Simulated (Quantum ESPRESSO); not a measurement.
# DyPb3: parallel and opposed starts

A self-consistent run ends on one state, which hangs on the start. Several orders of DyPb3 are started in Quantum ESPRESSO and their energies compared.

Program: Quantum ESPRESSO 7.5. Level of theory: PBE; plane waves with SSSP 1.3 efficiency PBE potentials, no spin-orbit coupling. Results are calculated unless marked as measured.

## Step 1: Set-up

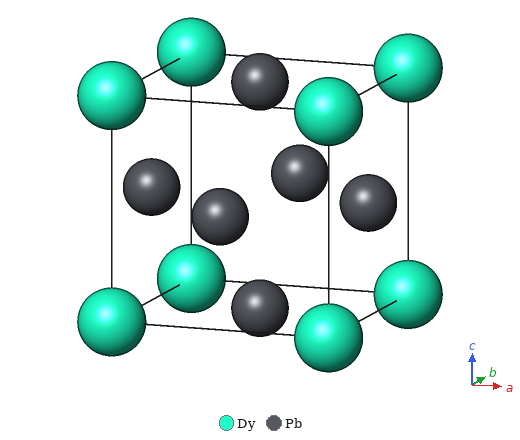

The starting structure, seen slightly off an axis (dysprosium teal, lead dark grey). Some periodic images of atoms are drawn too.

As a file:

```cif
data_structure
_symmetry_space_group_name_H-M 'Pm-3m'
_symmetry_Int_Tables_number 221
_cell_length_a 4.8060
_cell_length_b 4.8060
_cell_length_c 4.8060
_cell_angle_alpha 90.000
_cell_angle_beta 90.000
_cell_angle_gamma 90.000
_cell_volume 111.01
loop_
_atom_site_label
_atom_site_type_symbol
_atom_site_symmetry_multiplicity
_atom_site_Wyckoff_symbol
_atom_site_fract_x
_atom_site_fract_y
_atom_site_fract_z
_atom_site_occupancy
Dy1 Dy 1 a 0.00000 0.00000 0.00000 1
Pb1 Pb 3 c 0.00000 0.50000 0.50000 1
```

The cell comes from the Crystallography Open Database.

The settings of this session are cheaper than careful work needs (see the inputs), so it shows what such settings give, not the properties of the crystal.

## Step 2: Start 1: ferro +

The signs are those of the starting moments on the seeded atoms, the atoms that are given a moment.

ASE passes magmoms on as starting_magnetization. pw.x reads values of 1 or more as Bohr magnetons; where all are smaller, it reads them as fractions of the valence charge.

pw.py reads:

```python
from ase import Atoms
from ase.calculators.espresso import Espresso, EspressoProfile

atoms = Atoms(['Dy', 'Pb', 'Pb', 'Pb'],
    cell=[[4.806, 0.0, 0.0],
         [0.0, 4.806, 0.0],
         [0.0, 0.0, 4.806]],
    scaled_positions=[[0.0, 0.0, 0.0],
         [0.0, 0.5, 0.5],
         [0.5, 0.0, 0.5],
         [0.5, 0.5, 0.0]],
    pbc=True,
    magmoms=[5.0, 0.0, 0.0, 0.0])
input_data = {
    'control': {'calculation': 'scf', 'prefix': 'pwscf', 'outdir': './tmp', 'disk_io': 'nowf'},
    'system': {'ecutwfc': 50.0, 'nbnd': 43, 'occupations': 'smearing', 'smearing': 'fd', 'degauss': 0.00073499, 'nspin': 2},
    'electrons': {'conv_thr': 8e-09, 'electron_maxstep': 150, 'mixing_beta': 0.3},
}
atoms.calc = Espresso(
    profile=EspressoProfile(command='mpirun -n 4 pw.x -nk 4', pseudo_dir='pseudo'),
    pseudopotentials={'Pb': 'Pb.pbe-dn-kjpaw_psl.0.2.2.UPF', 'Dy': 'Dy.paw.z_20.atompaw.wentzcovitch.v1.2.upf'},
    input_data=input_data,
    kpts=(6, 6, 6),
    koffset=(0, 0, 0))
atoms.get_potential_energy()
energy = atoms.calc.results['free_energy']
print(f'free energy: {energy:.6f} eV')
print('site moments (muB):', atoms.get_magnetic_moments().round(3))
```

espresso.pwi reads:

```
&CONTROL
   calculation      = 'scf'
   outdir           = './tmp'
   prefix           = 'pwscf'
   disk_io          = 'nowf'
   pseudo_dir       = 'pseudo'
/
&SYSTEM
   nbnd             = 43
   ecutwfc          = 50.0
   occupations      = 'smearing'
   degauss          = 0.00073499
   smearing         = 'fd'
   nspin            = 2
   starting_magnetization(1) = 5.0
   starting_magnetization(2) = 0.0
   ntyp             = 2
   nat              = 4
   ibrav            = 0
/
&ELECTRONS
   electron_maxstep = 150
   conv_thr         = 8e-09
   mixing_beta      = 0.3
/
&IONS
/
&CELL
/
&FCP
/
&RISM
/
ATOMIC_SPECIES
Dy  162.5 Dy.paw.z_20.atompaw.wentzcovitch.v1.2.upf
Pb  207.2 Pb.pbe-dn-kjpaw_psl.0.2.2.UPF

K_POINTS automatic
6 6 6  0 0 0

CELL_PARAMETERS angstrom
4.80600000000000 0.00000000000000 0.00000000000000
0.00000000000000 4.80600000000000 0.00000000000000
0.00000000000000 0.00000000000000 4.80600000000000

ATOMIC_POSITIONS angstrom
Dy  0.0000000000 0.0000000000 0.0000000000  
Pb  0.0000000000 2.4030000000 2.4030000000  
Pb  2.4030000000 0.0000000000 2.4030000000  
Pb  2.4030000000 2.4030000000 0.0000000000
```

On the command line:

```bash
$ OMP_NUM_THREADS=1 python3 pw.py > pw.log
```

Output:

```text
free energy: -46110.306589 eV
site moments (muB): [ 4.54  -0.021 -0.021 -0.021]

--- espresso.pwo ---
Program PWSCF v.7.5 starts

Warning: card &CELL ignored
Warning: card &FCP ignored
Warning: card &RISM ignored

     file Dy.paw.z_20.atompaw.wentzcovitch.v1.2.upf: wavefunction(s)  6S 0P 5D 0D 4F 0F renormalized
     file Pb.pbe-dn-kjpaw_psl.0.2.2.UPF: wavefunction(s)  6S renormalized
     Message from routine setup:
     using ibrav=0 with symmetry is DISCOURAGED, use correct ibrav instead

     K-points division:     npool     =       4
     Subspace diagonalization in iterative solution of the eigenvalue problem:

     G-vector sticks info
     --------------------
     sticks:   dense  smooth     PW     G-vecs:    dense   smooth      PW
     Sum        1313    1313    385                35729    35729    5695

     Using Slab Decomposition

     bravais-lattice index     =            0
     lattice parameter (alat)  =       9.0820  a.u.
     unit-cell volume          =     749.1140 (a.u.)^3
     number of atoms/cell      =            4
     number of atomic types    =            2
     number of electrons       =        62.00
     number of Kohn-Sham states=           43
     kinetic-energy cutoff     =      50.0000  Ry
     charge density cutoff     =     200.0000  Ry
     scf convergence threshold =      8.0E-09
     mixing beta               =       0.3000
     number of iterations used =            8  plain     mixing
     Exchange-correlation= SLA  PW   PBX  PBC
                           (   1   4   3   4   0   0   0)

     celldm(1)=   9.082024  celldm(2)=   0.000000  celldm(3)=   0.000000
     celldm(4)=   0.000000  celldm(5)=   0.000000  celldm(6)=   0.000000

     crystal axes: (cart. coord. in units of alat)
               a(1) = (   1.000000   0.000000   0.000000 )
               a(2) = (   0.000000   1.000000   0.000000 )
               a(3) = (   0.000000   0.000000   1.000000 )

     reciprocal axes: (cart. coord. in units 2 pi/alat)
               b(1) = (  1.000000  0.000000  0.000000 )
               b(2) = (  0.000000  1.000000  0.000000 )
               b(3) = (  0.000000  0.000000  1.000000 )

     PseudoPot. # 1 for Dy read from file:
     Dy.paw.z_20.atompaw.wentzcovitch.v1.2.upf
     Pseudo is Projector augmented-wave + core cor, Zval = 20.0
     Generated using ATOMPAW code
     Shape of augmentation charge: BESSEL
     Using radial grid of 1112 points,  8 beta functions with:
                l(1) =   0
                l(2) =   0
                l(3) =   1
                l(4) =   1
                l(5) =   2
                l(6) =   2
                l(7) =   3
                l(8) =   3
     Q(r) pseudized with 0 coefficients

     PseudoPot. # 2 for Pb read from file:
     Pb.pbe-dn-kjpaw_psl.0.2.2.UPF
     Pseudo is Projector augmented-wave + core cor, Zval = 14.0
     Generated using "atomic" code by A. Dal Corso  v.5.0.99 svn rev. 10869
     Shape of augmentation charge: PSQ
     Using radial grid of 1281 points,  6 beta functions with:
                l(1) =   0
                l(2) =   0
                l(3) =   1
                l(4) =   1
                l(5) =   2
                l(6) =   2
     Q(r) pseudized with 0 coefficients

     atomic species   valence    mass     pseudopotential
     Dy               20.00   162.50000     Dy( 1.00)
     Pb               14.00   207.20000     Pb( 1.00)

     Starting magnetic structure
     atomic species   magnetization
     Dy              0.250
     Pb              0.000

     48 Sym. Ops., with inversion, found

   Cartesian axes

     site n.     atom                  positions (alat units)
         1        Dy     tau(   1) = (   0.0000000   0.0000000   0.0000000  )
         2        Pb     tau(   2) = (   0.0000000   0.5000000   0.5000000  )
         3        Pb     tau(   3) = (   0.5000000   0.0000000   0.5000000  )
         4        Pb     tau(   4) = (   0.5000000   0.5000000   0.0000000  )

     number of k points=    20  Fermi-Dirac smearing, width (Ry)=  0.0007
                       cart. coord. in units 2pi/alat
        k(    1) = (   0.0000000   0.0000000   0.0000000), wk =   0.0046296
        k(    2) = (   0.0000000   0.0000000   0.1666667), wk =   0.0277778
        k(    3) = (   0.0000000   0.0000000   0.3333333), wk =   0.0277778
        k(    4) = (   0.0000000   0.0000000  -0.5000000), wk =   0.0138889
        k(    5) = (   0.0000000   0.1666667   0.1666667), wk =   0.0555556
        [... 15 further k-points ...]

     Dense  grid:    35729 G-vectors     FFT dimensions: (  45,  45,  45)

     Check: negative core charge=   -0.000002
     Generating pointlists ...
     new r_m :   0.2917 (alat units)  2.6491 (a.u.) for type    1
     new r_m :   0.2917 (alat units)  2.6491 (a.u.) for type    2

     Initial potential from superposition of free atoms

     starting charge      61.9891, renormalised to      62.0000
     Starting wfcs are   59 randomized atomic wfcs
     Checking if some PAW data can be deallocated...

     Self-consistent Calculation

     iteration #  1     ecut=    50.00 Ry     beta= 0.30
     Davidson diagonalization with overlap
     ethr =  1.00E-02,  avg # of iterations =  3.5

     total energy              =   -3379.94403882 Ry
     estimated scf accuracy    <      14.09564751 Ry

     total magnetization       =     0.48 Bohr mag/cell
     absolute magnetization    =     0.48 Bohr mag/cell

     iteration #  2     ecut=    50.00 Ry     beta= 0.30
     Davidson diagonalization with overlap
     ethr =  1.00E-02,  avg # of iterations =  5.6

     total energy              =   -3390.26347985 Ry
     estimated scf accuracy    <      93.90010073 Ry

     total magnetization       =     0.13 Bohr mag/cell
     absolute magnetization    =     0.19 Bohr mag/cell

     iteration #  3     ecut=    50.00 Ry     beta= 0.30
     Davidson diagonalization with overlap
     ethr =  1.00E-02,  avg # of iterations =  4.3

     total energy              =   -3387.16471702 Ry
     estimated scf accuracy    <      54.72664869 Ry

     total magnetization       =     1.08 Bohr mag/cell
     absolute magnetization    =     1.16 Bohr mag/cell

     [... further iterations left out ...]

     iteration # 32     ecut=    50.00 Ry     beta= 0.30
     Davidson diagonalization with overlap
     ethr =  5.41E-10,  avg # of iterations =  1.0

     total energy              =   -3389.04532135 Ry
     estimated scf accuracy    <          9.7E-09 Ry

     total magnetization       =     4.47 Bohr mag/cell
     absolute magnetization    =     4.65 Bohr mag/cell

     iteration # 33     ecut=    50.00 Ry     beta= 0.30
     Davidson diagonalization with overlap
     ethr =  1.57E-11,  avg # of iterations =  6.4

     total energy              =   -3389.04532136 Ry
     estimated scf accuracy    <          9.3E-09 Ry

     total magnetization       =     4.47 Bohr mag/cell
     absolute magnetization    =     4.65 Bohr mag/cell

     iteration # 34     ecut=    50.00 Ry     beta= 0.30
     Davidson diagonalization with overlap
     ethr =  1.51E-11,  avg # of iterations =  1.1

     total energy              =   -3389.04532136 Ry
     estimated scf accuracy    <       0.00000002 Ry

     total magnetization       =     4.47 Bohr mag/cell
     absolute magnetization    =     4.65 Bohr mag/cell

     iteration # 35     ecut=    50.00 Ry     beta= 0.30
     Davidson diagonalization with overlap
     ethr =  1.51E-11,  avg # of iterations =  1.7

     Magnetic moment per site  (integrated on atomic sphere of radius R)
     atom   1 (R=0.292)  charge= 18.3203  magn=  4.5404
     atom   2 (R=0.292)  charge= 12.7484  magn= -0.0209
     atom   3 (R=0.292)  charge= 12.7484  magn= -0.0209
     atom   4 (R=0.292)  charge= 12.7484  magn= -0.0209

     End of self-consistent calculation

     [... lines left out ...]
     the Fermi energy is    13.3259 ev

!    total energy              =   -3389.04532136 Ry
     total all-electron energy =   -126069.630718 Ry
     estimated scf accuracy    <          1.4E-09 Ry
     smearing contrib. (-TS)   =      -0.00014765 Ry
     internal energy E=F+TS    =   -3389.04517371 Ry

     The total energy is F=E-TS. E is the sum of the following terms:
     one-electron contribution =    -239.79767047 Ry
     hartree contribution      =     168.67642051 Ry
     xc contribution           =    -161.35335451 Ry
     ewald contribution        =    -491.84317553 Ry
     one-center paw contrib.   =   -2664.72739371 Ry

     total magnetization       =     4.47 Bohr mag/cell
     absolute magnetization    =     4.65 Bohr mag/cell

     convergence has been achieved in  35 iterations

=------------------------------------------------------------------------------=
   JOB DONE.
=------------------------------------------------------------------------------=
```

Elapsed: 2.9 min, on 4 MPI ranks of Intel Xeon Platinum 8375C at 2.90GHz (Ice Lake), shared host; peak memory 0.96 GiB.

Spin moment in the atom's sphere by atom:

```csv
atom,spin moment in the atom's sphere (μB)
Dy1,4.54
Pb2,-0.02
Pb3,-0.02
Pb4,-0.02
```

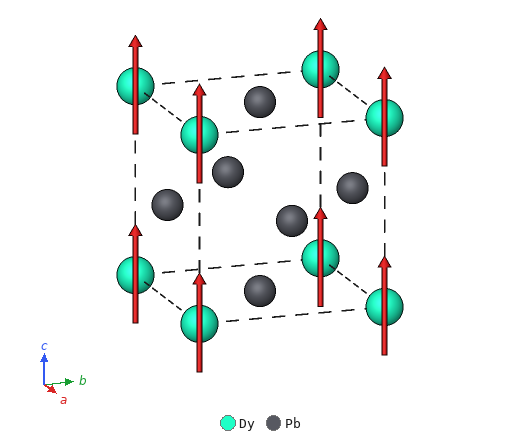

Spin moment in the atom's sphere as arrows, the longest 4.54 μB. Up and down stand for the sign. Arrows give size and sign along the axis of quantisation, drawn up and down the page. Some periodic images of atoms are drawn too.

This step gave:

```
smearing term TS       : 0.002009 eV
magnetization          : 4.471 μB
absolute magnetization : 4.654 μB
final state            : ferromagnetic
```

## Step 3: Run 2, typed as antiferro q=(0,1/2,1/2) +−

This order needs a doubled cell of 8 atoms. The wavevector q is in fractions of the reciprocal vectors of the crystal's primitive cell, as the cells of these inputs are built from it; moments change sign between cells as cos(2π q·R).

pw.py reads:

```python
from ase import Atoms
from ase.calculators.espresso import Espresso, EspressoProfile

atoms = Atoms(['Dy', 'Dy', 'Pb', 'Pb', 'Pb', 'Pb', 'Pb', 'Pb'],
    cell=[[4.806, 0.0, 0.0],
         [0.0, 9.612, 0.0],
         [0.0, 4.806, 4.806]],
    scaled_positions=[[0.0, 0.0, 0.0],
         [0.0, 0.5, 0.0],
         [0.0, 0.0, 0.5],
         [0.0, 0.5, 0.5],
         [0.5, 0.75, 0.5],
         [0.5, 0.25, 0.5],
         [0.5, 0.25, 0.0],
         [0.5, 0.75, 0.0]],
    pbc=True,
    magmoms=[5.0, -5.0, 0.0, 0.0, 0.0, 0.0, 0.0, 0.0])
input_data = {
    'control': {'calculation': 'scf', 'prefix': 'pwscf', 'outdir': './tmp', 'disk_io': 'nowf'},
    'system': {'ecutwfc': 50.0, 'nbnd': 77, 'occupations': 'smearing', 'smearing': 'fd', 'degauss': 0.00073499, 'nspin': 2},
    'electrons': {'conv_thr': 1.6e-08, 'electron_maxstep': 150, 'mixing_beta': 0.3},
}
atoms.calc = Espresso(
    profile=EspressoProfile(command='mpirun -n 4 pw.x -nk 4', pseudo_dir='pseudo'),
    pseudopotentials={'Pb': 'Pb.pbe-dn-kjpaw_psl.0.2.2.UPF', 'Dy': 'Dy.paw.z_20.atompaw.wentzcovitch.v1.2.upf'},
    input_data=input_data,
    kpts=(6, 3, 6),
    koffset=(0, 0, 0))
atoms.get_potential_energy()
energy = atoms.calc.results['free_energy']
print(f'free energy: {energy:.6f} eV')
print('site moments (muB):', atoms.get_magnetic_moments().round(3))
```

On the command line:

```bash
$ OMP_NUM_THREADS=1 python3 pw.py > pw.log
```

Output:

```text
     [... lines left out ...]
--- espresso.pwo ---
Program PWSCF v.7.5 starts
     [... lines left out ...]
     number of atoms/cell      =            8
     [... lines left out ...]
     number of electrons       =       124.00
     number of Kohn-Sham states=           77
     kinetic-energy cutoff     =      50.0000  Ry
     charge density cutoff     =     200.0000  Ry
     scf convergence threshold =      1.6E-08
     [... lines left out ...]
     16 Sym. Ops., with inversion, found
     [... lines left out ...]
     number of k points=    24  Fermi-Dirac smearing, width (Ry)=  0.0007
     [... lines left out ...]
     iteration # 37     ecut=    50.00 Ry     beta= 0.30
     [... lines left out ...]
[key lines of the parts left out:]
total energy              =   -6778.07856889 Ry
total magnetization       =    -0.01 Bohr mag/cell
```

It took 13 min on 4 MPI ranks; peak memory 1.8 GiB.

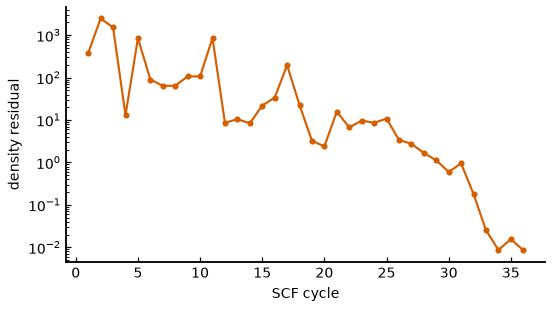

Residual by cycle in this run.

The run was cut off at its time limit.

After 36 cycles the residual stands at 0.0086.

## Step 4: Run 3 (antiferro q=(1/2,1/2,1/2) +−)

The cell is doubled to 8 atoms to hold this order.

Edit pw.py of step 3 so:

```diff
@@ -4,13 +4,13 @@
 atoms = Atoms(['Dy', 'Dy', 'Pb', 'Pb', 'Pb', 'Pb', 'Pb', 'Pb'],
-    cell=[[4.806, 0.0, 0.0],
-         [0.0, 9.612, 0.0],
-         [0.0, 4.806, 4.806]],
+    cell=[[9.612, 0.0, 0.0],
+         [4.806, 4.806, 0.0],
+         [4.806, 0.0, 4.806]],
     scaled_positions=[[0.0, 0.0, 0.0],
+         [0.5, 0.0, 0.0],
+         [0.5, 0.5, 0.5],
+         [0.0, 0.5, 0.5],
+         [0.0, 0.0, 0.5],
+         [0.5, 0.0, 0.5],
          [0.0, 0.5, 0.0],
-         [0.0, 0.0, 0.5],
-         [0.0, 0.5, 0.5],
-         [0.5, 0.75, 0.5],
-         [0.5, 0.25, 0.5],
-         [0.5, 0.25, 0.0],
-         [0.5, 0.75, 0.0]],
+         [0.5, 0.5, 0.0]],
     pbc=True,
@@ -26,3 +26,3 @@
     input_data=input_data,
-    kpts=(6, 3, 6),
+    kpts=(3, 6, 6),
     koffset=(0, 0, 0))
```

On the command line:

```bash
$ OMP_NUM_THREADS=1 python3 pw.py > pw.log
```

Output:

```text
     [... lines left out ...]
free energy: -92220.600120 eV
site moments (muB): [ 4.537 -4.537  0.     0.    -0.    -0.    -0.    -0.   ]
--- espresso.pwo ---
Program PWSCF v.7.5 starts
     [... lines left out ...]
     number of atoms/cell      =            8
     [... lines left out ...]
     number of electrons       =       124.00
     number of Kohn-Sham states=           77
     kinetic-energy cutoff     =      50.0000  Ry
     charge density cutoff     =     200.0000  Ry
     scf convergence threshold =      1.6E-08
     [... lines left out ...]
     48 Sym. Ops., with inversion, found
     [... lines left out ...]
     number of k points=    10  Fermi-Dirac smearing, width (Ry)=  0.0007
     [... lines left out ...]
     iteration # 43     ecut=    50.00 Ry     beta= 0.30
     [... lines left out ...]
     Magnetic moment per site  (integrated on atomic sphere of radius R)
     atom   1 (R=0.146)  charge= 18.3201  magn=  4.5367
     atom   2 (R=0.146)  charge= 18.3205  magn= -4.5366
     atom   3 (R=0.146)  charge= 12.7493  magn=  0.0000
     atom   4 (R=0.146)  charge= 12.7490  magn=  0.0000
     atom   5 (R=0.146)  charge= 12.7490  magn= -0.0000
     atom   6 (R=0.146)  charge= 12.7493  magn= -0.0000
     atom   7 (R=0.146)  charge= 12.7490  magn= -0.0000
     atom   8 (R=0.146)  charge= 12.7493  magn= -0.0000
     [... lines left out ...]
     the Fermi energy is    13.3337 ev
!    total energy              =   -6778.08968306 Ry
     [... lines left out ...]
     estimated scf accuracy    <          9.4E-09 Ry
     smearing contrib. (-TS)   =      -0.00034926 Ry
     [... lines left out ...]
     total magnetization       =     0.00 Bohr mag/cell
     absolute magnetization    =     9.23 Bohr mag/cell
     convergence has been achieved in  43 iterations
```

Elapsed: 10 min, on 4 MPI ranks; peak memory 1.6 GiB; 41 min of CPU time.

Spin moment in the atom's sphere by atom:

```csv
atom,spin moment in the atom's sphere (μB)
Dy1,4.54
Dy2,-4.54
Pb3,0.00
Pb4,0.00
Pb5,0.00
Pb6,0.00
Pb7,0.00
Pb8,0.00
```

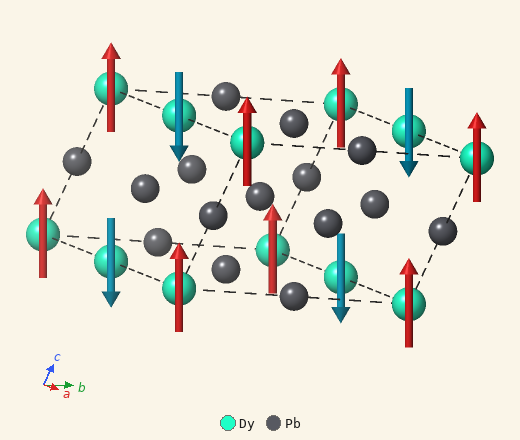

Spin moment in the atom's sphere as arrows, the longest 4.54 μB. Up and down stand for the sign. Arrows give size and sign along the axis of quantisation, drawn up and down the page. The two directions have two colours. Some periodic images of atoms are drawn too.

Numbers from this step:

| Property | Result |
| --- | --- |
| smearing term TS | 0.004752 eV |
| magnetization | 0 μB |
| absolute magnetization | 9.232 μB |
| final state | antiferromagnetic |

[end of part 1 of 2]

[Logs and program files are shortened in this print: banners, set-up blocks, solver, clock and traceback lines can be left out without a mark of their own.]

[Logs are printed without paths, hosts, clocks, repeated set-up lines and the standing remarks that a program may print on its own settings, such as how far it seeks lower states.]

[Hosts, paths, dates, database ids (printed as entryN), source tags and the programs' standing remarks are cut or masked in the printed files.]

[Where a cell is said to come from a database of computed structures, the database is the Materials Project.]
